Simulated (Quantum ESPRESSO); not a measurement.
# Vibrational modes of WN₂

WN₂ (space group P6̄m2, No. 187), a = 2.874 Å and c = 3.869 Å. Drawn are three of the zone-centre modes. The arrows give direction and relative size of each atom's displacement. Modes computed with LDA in Quantum ESPRESSO (a plane-wave cutoff of 980 eV and 9 × 9 × 6 k-points), at the computed lattice constants.

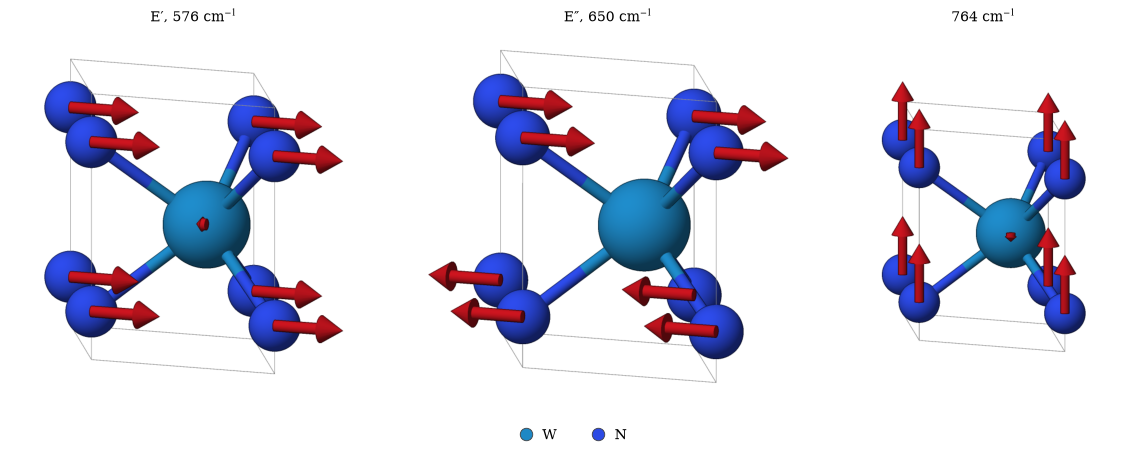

- The E′ mode at 576 cm⁻¹ is twofold, so the motion can also point elsewhere; in it N has 87 % of the kinetic energy. It is active in infrared absorption and Raman scattering.
- The E″ mode at 650 cm⁻¹ is twofold, so the motion can also point elsewhere; in it the W atom stays at rest and the N atoms move.
- The mode at 764 cm⁻¹: N has 87 % of the kinetic energy.
- The electric field that a polar vibration sets up near the zone centre splits off a longitudinal mode at a higher frequency, which isn't drawn here.

The structure is taken as given: this run doesn't tell whether it is the form that the compound takes at room conditions.

Wall times in the study that this comes from, which may hold more runs than are used here (LDA, WN2, 3 atoms, k-mesh 9×9×6, cutoff 72 Ry), on shared hosts:

| program | run | hardware | wall time |
| --- | --- | --- | --- |
| Quantum ESPRESSO's pw.x | SCF | 8 MPI ranks of Arm Neoverse V1 | 5 s |
| Quantum ESPRESSO's ph.x | phonons by linear response | 8 MPI ranks of Arm Neoverse V1 | 4.4 min |
| Quantum ESPRESSO's dynmat.x | zone-centre modes, IR and Raman | 1 thread of Arm Neoverse V1 | 0.46 s |

Each time is that of one step. Some steps read the files of earlier runs, which need not all be listed here.

[This study's Quantum ESPRESSO runs used a patched development version (8.0dev).]
